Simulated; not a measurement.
Single-point calculation, with input and output: In24Sb23O (part 1 of 2)

System: In24Sb23O (defect cell, 48 atoms in the cell).
Method: DFT PBE, scalar-relativistic, plane waves, PAW, spin-polarised.

The structure derives from a Materials Project entry.

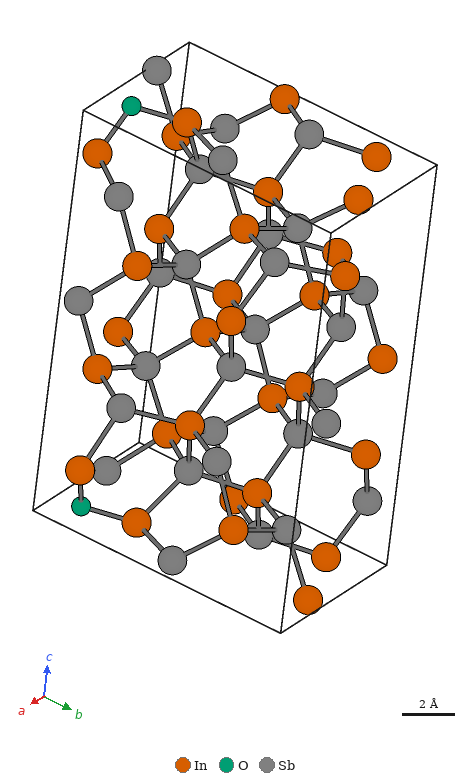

*The structure as given in the input (ball-and-stick view of the cell of the calculation, seen slightly off an axis). An atom can appear more than once, as a periodic image.*

Near neighbours in the periodic cell (some may lie outside the picture): In has 4 Sb at 2.80 to 2.90 Å; In has 1 O at 2.32 to 2.34 Å and 3 Sb at 2.88 to 2.94 Å; O has 4 In at 2.32 to 2.34 Å; Sb has 4 In at 2.80 to 2.94 Å.

### Input
```yaml
crystal:
  lattice:
    - [0.0, 8.005246, 7.616298]
    - [0.0, -8.005246, 7.616298]
    - [13.875285, 0.0, -7.616298]
  atoms:
    - { symbol: In, position: [0.0804798804, 0.4194083804, 3.41798e-05] }
    - { symbol: In, position: [0.6118036495, 0.9444731711, -6.5811e-05], spin: 0.2 }
    - { symbol: In, position: [0.4041574018, 0.2518916307, 0.1681507428] }
    - { symbol: In, position: [0.9098020073, 0.7380388342, 0.1623765435] }
    - { symbol: In, position: [0.7401637089, 0.0812767016, 0.3345643177] }
    - { symbol: In, position: [0.2406360204, 0.5750213969, 0.3278741673] }
    - { symbol: In, position: [0.0727851774, 0.9127625713, 0.50122108] }
    - { symbol: In, position: [0.571552246, 0.4115755667, 0.4988724588] }
    - { symbol: In, position: [0.4056648926, 0.7467693391, 0.6654290244] }
    - { symbol: In, position: [0.9126926927, 0.2471260826, 0.6721113007] }
    - { symbol: In, position: [0.7474461702, 0.5756592856, 0.8376585924] }
    - { symbol: In, position: [0.2359598241, 0.0837037599, 0.8319044169] }
    - { symbol: In, position: [0.6742111829, 0.2789659553, -0.000106691], spin: 0.2 }
    - { symbol: In, position: [0.1822875968, 0.833580762, -7.26346e-05] }
    - { symbol: In, position: [0.9546330418, 0.1435006819, 0.1366656432], spin: 0.2 }
    - { symbol: In, position: [0.5077450467, 0.6614812468, 0.1625330924] }
    - { symbol: In, position: [0.316798005, 0.9851542706, 0.3256920497] }
    - { symbol: In, position: [0.8274110548, 0.4919083821, 0.3343027409] }
    - { symbol: In, position: [0.6596888815, 0.8278204288, 0.5053314196] }
    - { symbol: In, position: [0.1543151424, 0.322511627, 0.4946575108] }
    - { symbol: In, position: [0.9910461945, 0.6594456435, 0.6743179434] }
    - { symbol: In, position: [0.4930485374, 0.1574227953, 0.6655925073] }
    - { symbol: In, position: [0.345170812, 0.4989454555, 0.8374264307] }
    - { symbol: In, position: [0.8179340111, 1.0070003037, 0.8635484594], spin: 0.2 }
    - { symbol: O, position: [0.765689007, 0.0945877988, -0.0003123678], spin: 0.2 }
    - { symbol: Sb, position: [0.2719951059, 0.600682217, -1.99555e-05] }
    - { symbol: Sb, position: [0.087041979, 0.9283489083, 0.1532399243] }
    - { symbol: Sb, position: [0.6010434293, 0.4249587765, 0.1622079031] }
    - { symbol: Sb, position: [0.4335665457, 0.7608493911, 0.328951236] }
    - { symbol: Sb, position: [0.9245500316, 0.2585119661, 0.322370502] }
    - { symbol: Sb, position: [0.7636741546, 0.5978470801, 0.5019488833] }
    - { symbol: Sb, position: [0.2616430176, 0.0959405594, 0.4980134106] }
    - { symbol: Sb, position: [0.1045487942, 0.431869019, 0.671013278] }
    - { symbol: Sb, position: [0.6024083874, 0.9361174462, 0.6776835696] }
    - { symbol: Sb, position: [0.4386503527, 0.2626929525, 0.8376399884] }
    - { symbol: Sb, position: [0.9336573186, 0.7751287157, 0.8467502643] }
    - { symbol: Sb, position: [0.3684682026, 0.0266754379, 5.08619e-05] }
    - { symbol: Sb, position: [0.841113363, 0.4951094466, 2.73364e-05] }
    - { symbol: Sb, position: [0.6882973276, 0.8572526563, 0.1615800886] }
    - { symbol: Sb, position: [0.1651604966, 0.3384593636, 0.1603668651] }
    - { symbol: Sb, position: [0.0137597957, 0.6802226746, 0.3333556932] }
    - { symbol: Sb, position: [0.5069584265, 0.1769058783, 0.3314860842] }
    - { symbol: Sb, position: [0.3419334437, 0.5134620309, 0.4979166645] }
    - { symbol: Sb, position: [0.8440926117, 0.0155440682, 0.5020748018] }
    - { symbol: Sb, position: [0.6803289072, 0.3468003548, 0.6666778895] }
    - { symbol: Sb, position: [0.1754877845, 0.8452855725, 0.6685272799] }
    - { symbol: Sb, position: [0.0047743888, 0.1781836818, 0.8396854327] }
    - { symbol: Sb, position: [0.5267182669, 0.695645064, 0.8383355482] }
magnetization:
  spin_polarized: true
basis:
  ecutwfc: 420
  fft_grid_basis: typed
kpoints:
  mp_grid: { grid: [1, 1, 1] }
hamiltonian:
  xc: pbe
  pseudopotentials: { kind: paw }
scf:
  occupations: { method: gaussian, width: 0.05 }
output:
  forces: true
  stress: false
  eigenvalues: true
  bader: true
  write_density: true
  volumetric_format: npy
  populations: true
```

Hardware: 8 threads of AMD EPYC (Zen 5), 32 GiB of memory available, shared host.

Command:
```bash
dft run input.yaml --threads 8 --pin off --max-ram 16384MiB --backend cpu --events-out ev --progress --plain --runs-dir out
```

### Output
```
Engine: dft, x86_64-unknown-linux-gnu
Pseudopotentials: kind: paw
Pseudopotential: In, paw, valence charge 13, recommended cutoff 420 eV (normal), In.paw
Pseudopotential: O, paw, valence charge 6, recommended cutoff 420 eV (normal), O.paw
Pseudopotential: Sb, paw, valence charge 15, recommended cutoff 420 eV (normal), Sb.paw
Functional definition: PBE
  parameter kappa = 0.804
  parameter beta = 0.06672455060314922
  exchange = pbe_x(kappa = kappa, mu = beta*pi^2/3)
  correlation = pbe_c(beta = beta)
Crystal: 48 atoms, lattice volume = 1691.962 Å³
Basis set: ecut = 420 eV, 33113 PW (Γ), exchange–correlation on 150×150×216 points (8 copies of the dense FFT grid, shifted against one another)
Bands: 399, of which v1, the nominal top of the filled ones, is band 332 counted from 1 (331 counted from 0)
Symmetry: 1 space group operations
Space group: P1 (ITA 1), of the structure as read, at distance tolerance 1.2e-4 Å
Magnetic group: BNS 1.1 (UNI 1), of the structure as read, at distance tolerance 1.2e-4 Å
k-points: 1
Non-local potential: In, projectors of the file, l = 0: 2, l = 1: 2, l = 2: 2, l = 3: 2
Non-local potential: O, projectors of the file, l = 0: 2, l = 1: 2, l = 2: 1
Non-local potential: Sb, projectors of the file, l = 0: 2, l = 1: 2, l = 2: 2, l = 3: 2
PAW form: soft (Blöchl's): semilocal exchange-correlation on the pseudo side does not see the compensation charge
PAW one-centre angular grid: In, 590 points (default); XC on 64 Gauss nodes
PAW one-centre angular grid: O, 110 points (default); XC on 64 Gauss nodes
PAW one-centre angular grid: Sb, 590 points (default); XC on 64 Gauss nodes
Initial density: superposition of atomic densities (chi_scale 0.1, normalization cell, long waves kept (reshape's long-wave potential 0.58 eV rms))
Starting moments: Σ|m| = 1 μB on 5 of 48 sites
Initial wavefunctions: pseudopotential atomic-orbital guess
Functional: x = pbe(κ = 0.804, μ = 0.2195149727645171), c = pbe(β = 0.06672455060314922)
SCF iter   1: F=—  HF=-284077.615050 eV  |F-HF|=—  |Δ(HF+E_count)|=         —  Δρ=3.18e-2 (↑3.08e-2 ↓3.18e-2)  dr2=2.04e2  dr2_m=1.02e-1  M=1.133 μB ∫|m|=1.138 μB  β_m=0.30  ethr=3.10e-3  ⟨swp⟩=6.0  Hψ=3156  notcnv=0  defer=14
preconditioner: auto → Kerker (q_TF=auto, 2.334 Å⁻¹)  [metal: Δε(μ)=0.068 eV  Ē_g=12.726 eV  σ=0.050 eV  W_gap=0.47  n_scr=362 (ndim 8)  ℏωp=18.8 eV  f_vac=0.038  D(μ)=30.45/eV (n_scr^D=166)]
spin=Collinear: Kerker preconditioning applied to the charge; magnetization (m = ρ↑ − ρ↓) channel mixes plain (no charge-response kernel on spin).
SCF iter   2: F=—  HF=-284068.889042 eV  |F-HF|=—  |Δ(HF+E_count)|=    8.73e0  Δρ=1.46e-2 (↑1.34e-2 ↓1.46e-2)  dr2=3.02e1  dr2_m=7.77e-2  M=0.094 μB ∫|m|=0.155 μB  β_m=0.30  ethr=3.10e-3  ⟨swp⟩=4.0  Hψ=1805  notcnv=0  defer=109
SCF iter   3: F=—  HF=-284066.612383 eV  |F-HF|=—  |Δ(HF+E_count)|=    2.28e0  Δρ=8.08e-3 (↑8.08e-3 ↓7.99e-3)  dr2=2.11e1  dr2_m=3.74e-2  M=0.107 μB ∫|m|=0.163 μB  β_m=0.30  ethr=3.10e-3  ⟨swp⟩=2.0  Hψ=1357  notcnv=0  defer=119
SCF iter   4: F=—  HF=-284064.380613 eV  |F-HF|=—  |Δ(HF+E_count)|=    2.23e0  Δρ=8.60e-3 (↑8.60e-3 ↓7.39e-3)  dr2=1.18e1  dr2_m=1.91e-2  M=0.116 μB ∫|m|=0.166 μB  β_m=0.30  ethr=3.10e-3  ⟨swp⟩=3.0  Hψ=1128  notcnv=0  defer=119
SCF iter   5: F=—  HF=-284063.351296 eV  |F-HF|=—  |Δ(HF+E_count)|=    1.03e0  Δρ=3.41e-3 (↑3.41e-3 ↓2.74e-3)  dr2=3.04e0  dr2_m=1.12e-2  M=0.095 μB ∫|m|=0.138 μB  β_m=0.30  ethr=1.77e-3  ⟨swp⟩=4.5  Hψ=1398  notcnv=0  defer=114
SCF iter   6: F=—  HF=-284063.108879 eV  |F-HF|=—  |Δ(HF+E_count)|=   2.42e-1  Δρ=2.13e-3 (↑2.13e-3 ↓1.54e-3)  dr2=1.15e0  dr2_m=6.28e-3  M=0.088 μB ∫|m|=0.124 μB  β_m=0.30  ethr=4.58e-4  ⟨swp⟩=3.5  Hψ=804  notcnv=0  defer=114
SCF iter   7: F=—  HF=-284063.069317 eV  |F-HF|=—  |Δ(HF+E_count)|=   3.96e-2  Δρ=1.79e-3 (↑1.79e-3 ↓1.15e-3)  dr2=4.45e-1  dr2_m=3.53e-3  M=0.082 μB ∫|m|=0.114 μB  β_m=0.30  ethr=1.73e-4  ⟨swp⟩=3.0  Hψ=801  notcnv=0  defer=114
SCF iter   8: F=—  HF=-284063.020757 eV  |F-HF|=—  |Δ(HF+E_count)|=   4.86e-2  Δρ=8.07e-4 (↑8.07e-4 ↓6.71e-4)  dr2=7.93e-2  dr2_m=2.07e-3  M=0.077 μB ∫|m|=0.104 μB  β_m=0.30  ethr=6.71e-5  ⟨swp⟩=3.0  Hψ=1364  notcnv=0  defer=122
Mixer restart at iter 8: flushing history
spin-set hold released at iteration 8 (site moments contracting): the magnetisation degrees of freedom join the quasi-Newton model from the next iteration; the mixer history was flushed
SCF iter   9: F=—  HF=-284063.023943 eV  |F-HF|=—  |Δ(HF+E_count)|=   3.19e-3  Δρ=5.44e-4 (↑5.14e-4 ↓5.44e-4)  dr2=5.96e-2  dr2_m=1.22e-3  M=0.072 μB ∫|m|=0.096 μB  β_m=0.64  ethr=1.20e-5  ⟨swp⟩=2.0  Hψ=875  notcnv=0  defer=122
SCF iter  10: F=—  HF=-284063.031556 eV  |F-HF|=—  |Δ(HF+E_count)|=   7.61e-3  Δρ=4.58e-4 (↑4.58e-4 ↓3.42e-4)  dr2=4.04e-2  dr2_m=7.53e-5  M=0.055 μB ∫|m|=0.070 μB  β_m=0.58  ethr=8.99e-6  ⟨swp⟩=2.0  Hψ=1110  notcnv=0  defer=122
SCF iter  11: F=—  HF=-284063.031447 eV  |F-HF|=—  |Δ(HF+E_count)|=   1.09e-4  Δρ=1.52e-4 (↑1.36e-4 ↓1.52e-4)  dr2=1.61e-2  dr2_m=4.66e-5  M=0.040 μB ∫|m|=0.049 μB  β_m=0.79  ethr=6.10e-6  ⟨swp⟩=2.0  Hψ=1110  notcnv=0  defer=122
SCF iter  12: F=—  HF=-284063.031317 eV  |F-HF|=—  |Δ(HF+E_count)|=   1.30e-4  Δρ=8.56e-5 (↑5.01e-5 ↓8.56e-5)  dr2=2.30e-3  dr2_m=1.42e-5  M=0.014 μB ∫|m|=0.020 μB  β_m=0.90  ethr=2.42e-6  ⟨swp⟩=2.0  Hψ=822  notcnv=0  defer=122
SCF iter  13: F=—  HF=-284063.031253 eV  |F-HF|=—  |Δ(HF+E_count)|=   6.46e-5  Δρ=3.56e-5 (↑2.78e-5 ↓3.56e-5)  dr2=4.57e-4  dr2_m=1.86e-6  M=0.007 μB ∫|m|=0.010 μB  β_m=0.95  ethr=3.47e-7  ⟨swp⟩=2.0  Hψ=784  notcnv=0  defer=122
SCF iter  14: F=—  HF=-284063.031298 eV  |F-HF|=—  |Δ(HF+E_count)|=   4.55e-5  Δρ=1.12e-5 (↑1.12e-5 ↓9.29e-6)  dr2=2.42e-5  dr2_m=1.80e-7  M=0.003 μB ∫|m|=0.004 μB  β_m=0.97  ethr=6.89e-8  ⟨swp⟩=2.0  Hψ=966  notcnv=0  defer=122
SCF iter  15: F=—  HF=-284063.032267 eV  |F-HF|=—  |Δ(HF+E_count)|=   9.69e-4  Δρ=5.47e-6 (↑4.56e-6 ↓5.47e-6)  dr2=8.30e-6  dr2_m=3.36e-8  M=0.002 μB ∫|m|=0.003 μB  β_m=0.99  ethr=3.65e-9  ⟨swp⟩=2.0  Hψ=1204  notcnv=0  defer=122
SCF iter  16: F=—  HF=-284063.032270 eV  |F-HF|=—  |Δ(HF+E_count)|=   2.93e-6  Δρ=2.38e-6 (↑2.35e-6 ↓2.38e-6)  dr2=2.59e-6  dr2_m=1.18e-9  M=0.001 μB ∫|m|=0.002 μB  β_m=0.99  ethr=1.25e-9  ⟨swp⟩=2.0  Hψ=989  notcnv=0  defer=122
SCF iter  17: F=—  HF=-284063.032271 eV  |F-HF|=—  |Δ(HF+E_count)|=   2.51e-7  Δρ=1.13e-6 (↑1.13e-6 ↓9.49e-7)  dr2=5.09e-7  dr2_m=1.69e-9  M=0.001 μB ∫|m|=0.001 μB  β_m=1.00  ethr=3.91e-10  ⟨swp⟩=2.0  Hψ=868  notcnv=0  defer=122
SCF iter  18: F=—  HF=-284063.032271 eV  |F-HF|=—  |Δ(HF+E_count)|=   6.11e-8  Δρ=1.41e-6 (↑1.41e-6 ↓1.16e-6)  dr2=1.80e-7  dr2_m=3.94e-10  M=0.000 μB ∫|m|=0.000 μB  β_m=0.91  ethr=7.68e-11  ⟨swp⟩=2.0  Hψ=1110  notcnv=0  defer=122
SCF iter  19: F=-284063.032271 eV  HF=-284063.032271 eV  |F-HF|=2.04e-9  |Δ(HF+E_count)|=   3.20e-9  Δρ=4.41e-7 (↑4.39e-7 ↓4.41e-7)  dr2=1.79e-8  dr2_m=4.35e-11  M=0.000 μB ∫|m|=0.000 μB  ethr=1.51e-11  ⟨swp⟩=15.0  Hψ=4369  notcnv=0
SCF 1 converged in 19 iterations: F = -284063.032271 eV  dr2 = 1.79e-8
  greatest PAW one-centre occupation: 0.995 electrons in one spin orbital (limit 2), on the Sb atom at site 27 (counted from 0), in its partial waves of l = 2
```

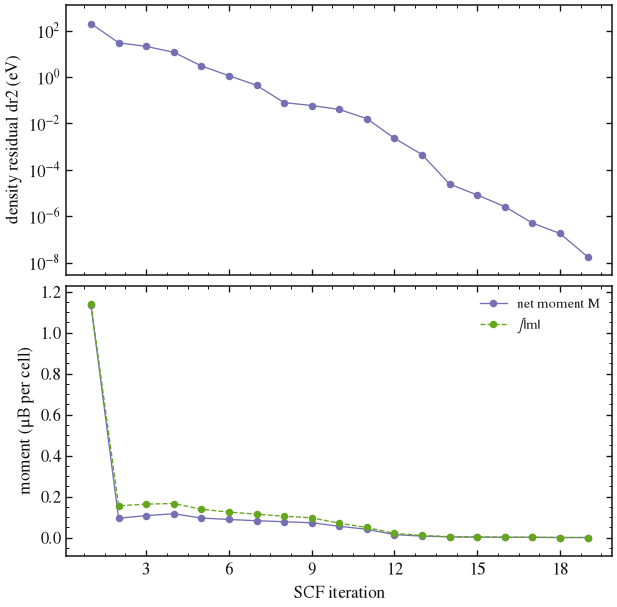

*Convergence of the self-consistent field: density residual dr2 and magnetic moment against the SCF iteration.*

The residual falls at every step. The net moment goes from 1.1 to 0.0 μB per cell, and ∫|m| falls to zero.

```
WARN: the starting moments were not kept: the SCF closed with an absolute magnetisation of 2.6e-4 μB, where they sum to 1 μB in size (5 sites). That is at most 0.1 of that sum. Measured as dr2_m measures the in/out step, that magnetisation stands 5.2e-10 eV from none, at or under the dr2_threshold of 1.0e-7 eV: it is no larger than a step whose dr2_m would equal this threshold. The system may hold no moment; this SCF shows only that its start led to no more than that. To try another start: raise the starting moments (crystal.atoms[].spin, magnetization.per_species, magnetization.initial_magnetization, or on a non-collinear deck that types none of these the spinor_matrix: blocks that start its atoms; where the total moment is fixed, keep their sum and leave initial_magnetization as it is; typed ones take the place of any that the run laid by itself, positive ones on a crystal's lanthanoids without a Hubbard term where scf.initial_density.shell_occupations: [] is typed) or, if the notice of its spin-set hold's release reads "site moments contracting" or "site moments show no strong build", lengthen the hold (scf.mixing.spin_hold: { on: { confirm: 4 } }). Each may lead to a state that holds a moment. A second SCF, from the converged charge density, with the starting moments and any scf.initial_density.shell_occupations laid on it anew, would have followed, and was not run: the deck does not ask for one (magnetization.retry_lost_moments is false, the default). To let it run, set magnetization.retry_lost_moments: true and run the deck again, where that key's refused combinations let it; where memory then withholds it, that run's warning says so.
SCF converged after 19 iterations
Magnetization: 0.0002 μB (331.5001 up, 331.4999 down)
Absolute magnetization: 0.0003 μB (∫|ρ↑−ρ↓|, with the PAW one-centre terms)
Spin contamination: 0.0000 ħ² per cell (⟨S²⟩ above its minimum at these occupations)
Per-site moments (μB) at R_I (Å): [(1.1059272947339336e-7, 1.1605227222094554), (1.485670238420677e-7, 0.9559404747167376), (6.896940756443885e-7, 1.1680184997380156), (6.198418022756094e-7, 1.1694297571752612), (4.188843747598083e-7, 1.1653182561225122), (9.95098640912778e-8, 1.1674982824215177), (7.023273601963799e-7, 1.164793500627192), (7.052385208562286e-7, 1.1649055522812855), (4.1922954526689195e-7, 1.165183777099687), (1.0759824489327154e-7, 1.1674757270683382), (6.191968187811338e-7, 1.169347474050861), (6.95157385666915e-7, 1.1681300824997625), (3.369344640139106e-7, 0.9563416347609784), (2.593150402549988e-7, 1.1564553468994447), (4.4935808514181225e-7, 0.9638069829800694), (1.2686468137408985e-7, 1.1732810383019807), (1.4271349592726696e-7, 1.178991632549031), (4.4047813010918046e-7, 1.161276021571131), (-1.3473098875644783e-7, 1.1682831113689975), (-1.3426403509397435e-7, 1.1680878955571292), (1.429657125880373e-7, 1.178989821164981), (4.4217969394611717e-7, 1.1614281307094196), (1.3403020393862337e-7, 1.1732173117940956), (4.3520937857546657e-7, 0.959504480439581), (4.208524989522159e-6, 0.9559404747167376), (3.2156801081880322e-6, 1.1564553468994447), (6.2893906106966405e-6, 1.182008711329452), (4.556989769862938e-6, 1.1780264615437501), (1.5129717994840768e-6, 1.178991632549031), (9.829092013019498e-7, 1.161276021571131), (4.000327284207854e-6, 1.1682831113689975), (4.012100342022931e-6, 1.1680878955571292), (1.498244025187849e-6, 1.178989821164981), (9.914550157481748e-7, 1.1614281307094196), (4.565045932767436e-6, 1.1778594626483645), (6.288568214708338e-6, 1.1818698077569072), (7.198263832712502e-6, 1.1842262878434846), (7.2281541268962036e-6, 1.1605227222094554), (3.6632379803877446e-6, 1.1694297571752612), (5.011061560257246e-6, 1.1680184997380156), (6.061994769323457e-6, 1.1674982824215177), (6.150876696065368e-6, 1.1653182561225122), (3.7400801393688676e-6, 1.1649055522812855), (3.728555729547401e-6, 1.164793500627192), (6.048438696775748e-6, 1.1674757270683382), (6.144869630229523e-6, 1.165183777099687), (5.008521463169879e-6, 1.1681300824997625), (3.655360463078402e-6, 1.169347474050861)]
Free energy (F): -284063.032271 eV
Harris-Foulkes:  -284063.032271 eV  (|F-HF|=2.04e-9)
Internal energy: -284063.002195 eV  (E = F + TS)
```

The run behind this (48 atoms in its input) took 46 s (wall time) on 8 threads of AMD EPYC 9R45 (Zen 5). The machine was shared, and the program was a development build.
